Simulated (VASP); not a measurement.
# A VASP study of FeGe (PBE + D3 + U): structure first, properties next, part 4 of 5

Aim: relax FeGe with PBE + D3 + U, compute its properties on that cell and hold them against experiment. The start is a cell from a database of measured crystal structures.

VASP 6.6.1; PBE with D3, DFT+U (Fe d 6.2 eV), spin-polarised from a ferromagnetic start; plane waves and PAW (Ge_d, Fe).

Still holding for the runs below: The magnetic state follows from one typed start and may not be the lowest. The k-mesh is coarse for a metal. A U on the itinerant d states of such a compound is hard to justify; it moves the bands at the Fermi level and favours large moments.

So far. Step 2 (Full relaxation (PBE + D3 + U)): It ends with a largest force of 0.003 eV/Å and a pressure of 0.06 GPa. The volume lies +29.9 % from that of the database's start. That is far more than a functional's usual error. The relaxed cell has a = 5.116 Å (conventional setting).

The database entry behind the starting cell differs from later determinations by our own check (about 0.2 % short), so it need not match the best structure at ambient conditions.

## 3. Second relaxation (continued)

From OUTCAR (step 3):

```text
  LATTYP: Found a simple cubic cell.
 ALAT       =     5.1158878280

 Found     11 irreducible k-points:

   dimension x,y,z NGX =    36 NGY =   36 NGZ =   36
   dimension x,y,z NGXF=    72 NGYF=   72 NGZF=   72

   ENCUT  =  410.0 eV  30.13 Ry    5.49 a.u.   8.45  8.45  8.45*2*pi/ulx,y,z

   NELECT =      88.0000    total number of electrons

 Edisp (eV)   -2.54501

atom =   5  type =  2  l = 2

 onsite density matrix

spin component  1

  0.9582 -0.0047 -0.0001  0.0047 -0.0002
 -0.0047  0.9582  0.0003  0.0047 -0.0000
 -0.0001  0.0003  0.9608  0.0001 -0.0000
  0.0047  0.0047  0.0001  0.9582 -0.0002
 -0.0002 -0.0000 -0.0000 -0.0002  0.9608

spin component  2

  0.3683  0.2709 -0.0176 -0.2709 -0.0048
  0.2709  0.3683  0.0130 -0.2709 -0.0129
 -0.0176  0.0130  0.1034 -0.0047  0.0000
 -0.2709 -0.2709 -0.0047  0.3683 -0.0177
 -0.0048 -0.0129  0.0000 -0.0177  0.1034

 occupancies and eigenvectors

  o =  0.0778  v =  0.0000  0.0000  0.0000  0.0000  0.0000  0.3944  0.2112  0.2750  0.6056  0.5979      0.0000  0.0000  0.0000  0.0000  0.0000  0.0000  0.0000  0.0000  0.0000  0.0000
  o =  0.0778  v =  0.0000  0.0000  0.0000  0.0000  0.0000 -0.4716  0.5773 -0.5979  0.1058  0.2750      0.0000  0.0000  0.0000  0.0000  0.0000  0.0000  0.0000  0.0000  0.0000  0.0000
  o =  0.1230  v =  0.0000  0.0000  0.0000  0.0000  0.0000 -0.5338  0.2134  0.6990 -0.3204  0.2797      0.0000  0.0000  0.0000  0.0000  0.0000  0.0000  0.0000  0.0000  0.0000  0.0000
  o =  0.1230  v =  0.0000  0.0000  0.0000  0.0000  0.0000  0.0617 -0.4932 -0.2797 -0.4314  0.6990      0.0000  0.0000  0.0000  0.0000  0.0000  0.0000  0.0000  0.0000  0.0000  0.0000
  o =  0.9101  v =  0.0000  0.0000  0.0000  0.0000  0.0000  0.5774  0.5774  0.0000 -0.5774  0.0000      0.0000  0.0000  0.0000  0.0000  0.0000  0.0000  0.0000  0.0000  0.0000  0.0000
  o =  0.9487  v = -0.5774 -0.5774  0.0000  0.5774 -0.0000  0.0000  0.0000  0.0000  0.0000  0.0000      0.0000  0.0000  0.0000  0.0000  0.0000  0.0000  0.0000  0.0000  0.0000  0.0000
  o =  0.9607  v =  0.1192 -0.0596  0.5332  0.0596  0.8333  0.0000  0.0000  0.0000  0.0000  0.0000      0.0000  0.0000  0.0000  0.0000  0.0000  0.0000  0.0000  0.0000  0.0000  0.0000
  o =  0.9607  v =  0.0000  0.1032 -0.8333  0.1032  0.5332  0.0000  0.0000  0.0000  0.0000  0.0000      0.0000  0.0000  0.0000  0.0000  0.0000  0.0000  0.0000  0.0000  0.0000  0.0000
  o =  0.9629  v =  0.6590 -0.7340 -0.1353 -0.0751 -0.0548  0.0000  0.0000  0.0000  0.0000  0.0000      0.0000  0.0000  0.0000  0.0000  0.0000  0.0000  0.0000  0.0000  0.0000  0.0000
  o =  0.9629  v = -0.4672 -0.3371 -0.0548 -0.8043  0.1353  0.0000  0.0000  0.0000  0.0000  0.0000      0.0000  0.0000  0.0000  0.0000  0.0000  0.0000  0.0000  0.0000  0.0000  0.0000

atom =   6  type =  2  l = 2

 onsite density matrix

spin component  1

  0.9582  0.0047 -0.0001 -0.0047 -0.0002
  0.0047  0.9582 -0.0003  0.0047  0.0000
 -0.0001 -0.0003  0.9608 -0.0001 -0.0000
 -0.0047  0.0047 -0.0001  0.9582  0.0002
 -0.0002  0.0000 -0.0000  0.0002  0.9608

spin component  2

  0.3683 -0.2709 -0.0176  0.2709 -0.0048
 -0.2709  0.3683 -0.0130 -0.2709  0.0129
 -0.0176 -0.0130  0.1034  0.0047  0.0000
  0.2709 -0.2709  0.0047  0.3683  0.0177
 -0.0048  0.0129  0.0000  0.0177  0.1034

 occupancies and eigenvectors

  o =  0.0778  v =  0.0000  0.0000  0.0000  0.0000  0.0000 -0.1617  0.4328 -0.0005  0.5945 -0.6581      0.0000  0.0000  0.0000  0.0000  0.0000  0.0000  0.0000  0.0000  0.0000  0.0000
  o =  0.0778  v =  0.0000  0.0000  0.0000  0.0000  0.0000  0.5931  0.4366  0.6581 -0.1565 -0.0005      0.0000  0.0000  0.0000  0.0000  0.0000  0.0000  0.0000  0.0000  0.0000  0.0000
  o =  0.1230  v =  0.0000  0.0000  0.0000  0.0000  0.0000 -0.0834  0.4180 -0.0824  0.5014  0.7484      0.0000  0.0000  0.0000  0.0000  0.0000  0.0000  0.0000  0.0000  0.0000  0.0000
  o =  0.1230  v =  0.0000  0.0000  0.0000  0.0000  0.0000 -0.5308 -0.3377  0.7484  0.1932  0.0824      0.0000  0.0000  0.0000  0.0000  0.0000  0.0000  0.0000  0.0000  0.0000  0.0000
  o =  0.9101  v =  0.0000  0.0000  0.0000  0.0000  0.0000  0.5774 -0.5774  0.0000  0.5774  0.0000      0.0000  0.0000  0.0000  0.0000  0.0000  0.0000  0.0000  0.0000  0.0000  0.0000
  o =  0.9487  v =  0.5774 -0.5774 -0.0000  0.5774 -0.0000  0.0000  0.0000  0.0000  0.0000  0.0000      0.0000  0.0000  0.0000  0.0000  0.0000  0.0000  0.0000  0.0000  0.0000  0.0000
  o =  0.9607  v =  0.1141  0.0274  0.2709 -0.0868  0.9515  0.0000  0.0000  0.0000  0.0000  0.0000      0.0000  0.0000  0.0000  0.0000  0.0000  0.0000  0.0000  0.0000  0.0000  0.0000
  o =  0.9607  v = -0.0343 -0.1160 -0.9515 -0.0817  0.2709  0.0000  0.0000  0.0000  0.0000  0.0000      0.0000  0.0000  0.0000  0.0000  0.0000  0.0000  0.0000  0.0000  0.0000  0.0000
  o =  0.9629  v = -0.4570  0.3483 -0.0569  0.8053  0.1344  0.0000  0.0000  0.0000  0.0000  0.0000      0.0000  0.0000  0.0000  0.0000  0.0000  0.0000  0.0000  0.0000  0.0000  0.0000
  o =  0.9629  v =  0.6660  0.7288 -0.1344  0.0628 -0.0569  0.0000  0.0000  0.0000  0.0000  0.0000      0.0000  0.0000  0.0000  0.0000  0.0000  0.0000  0.0000  0.0000  0.0000  0.0000

atom =   7  type =  2  l = 2

 onsite density matrix

spin component  1

  0.9582  0.0047  0.0001  0.0047  0.0002
  0.0047  0.9582  0.0003 -0.0047 -0.0000
  0.0001  0.0003  0.9608 -0.0001 -0.0000
  0.0047 -0.0047 -0.0001  0.9582  0.0002
[...]
o =  0.0778  v =  0.0000  0.0000  0.0000  0.0000  0.0000  0.6001 -0.4157 -0.6574 -0.1844 -0.0306      0.0000  0.0000  0.0000  0.0000  0.0000  0.0000  0.0000  0.0000  0.0000  0.0000
  o =  0.1230  v =  0.0000  0.0000  0.0000  0.0000  0.0000  0.0623  0.4311 -0.1120 -0.4934  0.7445      0.0000  0.0000  0.0000  0.0000  0.0000  0.0000  0.0000  0.0000  0.0000  0.0000
  o =  0.1230  v =  0.0000  0.0000  0.0000  0.0000  0.0000  0.5337 -0.3208  0.7445 -0.2129  0.1120      0.0000  0.0000  0.0000  0.0000  0.0000  0.0000  0.0000  0.0000  0.0000  0.0000
  o =  0.9101  v =  0.0000  0.0000  0.0000  0.0000  0.0000  0.5774  0.5774 -0.0000  0.5774 -0.0000      0.0000  0.0000  0.0000  0.0000  0.0000  0.0000  0.0000  0.0000  0.0000  0.0000
  o =  0.9487  v =  0.5774  0.5774 -0.0000  0.5774 -0.0000  0.0000  0.0000  0.0000  0.0000  0.0000      0.0000  0.0000  0.0000  0.0000  0.0000  0.0000  0.0000  0.0000  0.0000  0.0000
  o =  0.9607  v =  0.0726 -0.1182 -0.9857  0.0456 -0.0845  0.0000  0.0000  0.0000  0.0000  0.0000      0.0000  0.0000  0.0000  0.0000  0.0000  0.0000  0.0000  0.0000  0.0000  0.0000
  o =  0.9607  v =  0.0945  0.0156  0.0845 -0.1101 -0.9857  0.0000  0.0000  0.0000  0.0000  0.0000      0.0000  0.0000  0.0000  0.0000  0.0000  0.0000  0.0000  0.0000  0.0000  0.0000
  o =  0.9629  v = -0.2973  0.7991 -0.1433 -0.5018  0.0279  0.0000  0.0000  0.0000  0.0000  0.0000      0.0000  0.0000  0.0000  0.0000  0.0000  0.0000  0.0000  0.0000  0.0000  0.0000
  o =  0.9629  v =  0.7511 -0.1181  0.0279 -0.6330  0.1433  0.0000  0.0000  0.0000  0.0000  0.0000      0.0000  0.0000  0.0000  0.0000  0.0000  0.0000  0.0000  0.0000  0.0000  0.0000

 E-fermi :   6.1813

 spin component 1
 k-point     1 :       0.0000    0.0000    0.0000
  band No.  band energies     occupation
    ...
     46       2.2999      1.00000
     47       2.2999      1.00000
     48       5.3484      1.00000
     49       5.3484      1.00000
     50       5.3484      1.00000
     51       6.5654      0.00046
     52       6.5654      0.00046
     53       7.1187      0.00000
     54       7.1187      0.00000
     55       7.1187      0.00000
    ...

 k-point     2 :       0.2000    0.0000    0.0000
  band No.  band energies     occupation
    ...
     47       3.9659      1.00000
     48       4.1935      1.00000
     49       4.6390      1.00000
     50       5.3044      1.00000
     51       5.4808      1.00000
     52       6.9371      0.00000
     53       7.3116      0.00000
     54       7.4083      0.00000
     55       7.7740      0.00000
     56       9.0454      0.00000
    ...

 k-point     3 :       0.4000    0.0000    0.0000
  band No.  band energies     occupation
    ...
     47       3.4485      1.00000
     48       3.9154      1.00000
     49       4.1401      1.00000
     50       4.5667      1.00000
     51       6.1695      0.55874
     52       7.4412      0.00000
     53       7.8222      0.00000
     54       7.9570      0.00000
     55       8.1038      0.00000
     56       8.3613      0.00000
    ...

 k-point     4 :       0.2000    0.2000    0.0000
  band No.  band energies     occupation
    ...
     48       4.2854      1.00000
     49       4.4034      1.00000
     50       5.5269      1.00000
     51       5.6785      0.99996
     52       6.0766      0.89028
     53       7.3916      0.00000
     54       7.5181      0.00000
     55       8.3519      0.00000
     56       8.7808      0.00000
     57       9.3941      0.00000
    ...

 Edisp (eV)   -2.54499

  Total       0.06477     0.06477     0.06477    -0.00000     0.00000    -0.00000
  in kB       0.77510     0.77510     0.77510    -0.00000     0.00000    -0.00000
  external pressure =        0.78 kB  Pullay stress =        0.00 kB

  energy-cutoff  :      410.00
  volume of cell :      133.89
      direct lattice vectors                 reciprocal lattice vectors
     5.115857489  0.000000000 -0.000000000     0.195470652 -0.000000000  0.000000000
     0.000000000  5.115857489 -0.000000000    -0.000000000  0.195470652 -0.000000000
     0.000000000  0.000000000  5.115857489     0.000000000  0.000000000  0.195470652

 POSITION                                       TOTAL-FORCE (eV/Angst)
 -----------------------------------------------------------------------------------
      0.77146      1.78647      3.32939         0.000951     -0.000951      0.000951
      1.78647      3.32939      0.77146        -0.000951      0.000951      0.000951
      3.32939      0.77146      1.78647         0.000951      0.000951     -0.000951
      4.34440      4.34440      4.34440        -0.000951     -0.000951     -0.000951
      4.36505      3.30874      1.80712         0.001338     -0.001338      0.001338
      3.30874      1.80712      4.36505        -0.001338      0.001338      0.001338
      1.80712      4.36505      3.30874         0.001338      0.001338     -0.001338
      0.75081      0.75081      0.75081        -0.001338     -0.001338     -0.001338
 -----------------------------------------------------------------------------------
    total drift:                               -0.000001     -0.000001      0.000000

  FREE ENERGIE OF THE ION-ELECTRON SYSTEM (eV)
  ---------------------------------------------------
  free  energy   TOTEN  =       -37.0157002891 eV

  energy  without entropy=      -36.9722433826  energy(sigma->0) =      -36.99397184

 total charge
# of ion       s       p       d       tot
------------------------------------------
    1        1.210   1.063  10.023  12.296
    2        1.210   1.063  10.023  12.296
    3        1.210   1.063  10.023  12.296
    4        1.210   1.063  10.023  12.296
    5        0.371   0.356   6.088   6.815
    6        0.371   0.356   6.088   6.815
    7        0.371   0.356   6.088   6.815
    8        0.371   0.356   6.088   6.815
--------------------------------------------------
tot          6.325   5.676  64.441  76.442

 magnetization (x)
# of ion       s       p       d       tot
------------------------------------------
    1        0.018  -0.095  -0.009  -0.087
    2        0.018  -0.095  -0.009  -0.087
    3        0.018  -0.095  -0.009  -0.087
    4        0.018  -0.095  -0.009  -0.087
    5        0.031  -0.003   3.480   3.507
    6        0.031  -0.003   3.480   3.507
    7        0.031  -0.003   3.480   3.507
    8        0.031  -0.003   3.480   3.507
--------------------------------------------------
tot          0.193  -0.393  13.882  13.683

[... 5 parts as in an earlier step ...]

[... 10 further parts left out ...]
```

CONTCAR:

```
FeGe
   1.00000000000000
     5.1158574894486728    0.0000000000000000   -0.0000000000000000
     0.0000000000000000    5.1158574894486728   -0.0000000000000000
     0.0000000000000000    0.0000000000000000    5.1158574894486728
  Ge              Fe
     4     4
Direct
     0.1507980336909635    0.3492019663090365    0.6507980336909632
     0.3492019663090365    0.6507980336909632    0.1507980336909635
     0.6507980336909632    0.1507980336909635    0.3492019663090365
     0.8492019663090368    0.8492019663090368    0.8492019663090368
     0.8532391411442384    0.6467608588557616    0.3532391411442385
     0.6467608588557616    0.3532391411442385    0.8532391411442384
     0.3532391411442385    0.8532391411442384    0.6467608588557616
     0.1467608588557616    0.1467608588557616    0.1467608588557616
```

Relaxation path:

```
step  energy less that of the first step (eV)  largest force (eV/Å)
   1                                   0.0000                0.3206
   2                                   0.4586                0.2106
   3                                  -1.3556                0.0496
   4                                  -1.3667                0.0338
   5                                  -1.3745                0.0149
   6                                  -1.3746                0.0131
   7                                  -1.4621                0.6709
   8                                  -2.0772                0.0189
   9                                  -2.0775                0.0125
  10                                  -2.0778                0.0051
  11                                  -2.0779                0.0036
  12                                  -2.0779                0.0028
  13                                  -2.0779                0.0025
  14                                  -2.0779                0.0023
```

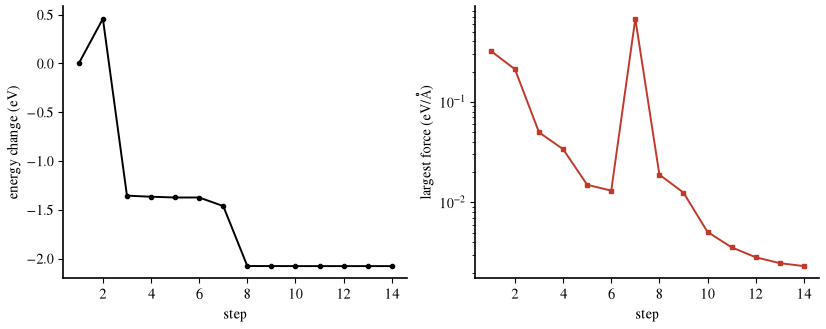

Energy and largest force along the relaxation.

Numbers from this step:

| Item | Value |
| --- | --- |
| free energy (TOTEN) | -37.02 eV |
| energy at zero smearing | -36.99 eV |
| Fermi energy | 6.181 eV |
| pressure | 0.07751 GPa |
| SCF cycles over all ionic steps | 286 |

It ends with a largest force of 0.002 eV/Å and a pressure of 0.08 GPa. The volume moved by under 0.01 %, so the volume is settled.

Run times and hardware (VASP, cell relaxation, PBE+U with dispersion, spin-polarised, FeGe, 8 atoms, k-mesh 5×5×5, cutoff 410 eV): 2 runs, 9.9 to 10 min each, on 4 MPI ranks of Intel Xeon 6975P-C (Granite Rapids), shared host.

[end of part 4 of 5]

[Lines on the potential files, build, host, timing and source positions are cut from VASP's logs without a mark.]

[Logs are printed without paths, hosts, clocks, repeated set-up lines and the standing remarks that a program may print on its own settings, such as how far it seeks lower states.]

[Hosts, paths, dates, database ids (printed as entryN), source tags and the programs' standing remarks are cut or masked in the printed files.]

[A measured line is paired with the nearest computed mode of its activity, which favours agreement.]

[In band tables of VASP the shares of atoms and orbitals are scaled to a sum of 1 inside the atoms' spheres.]
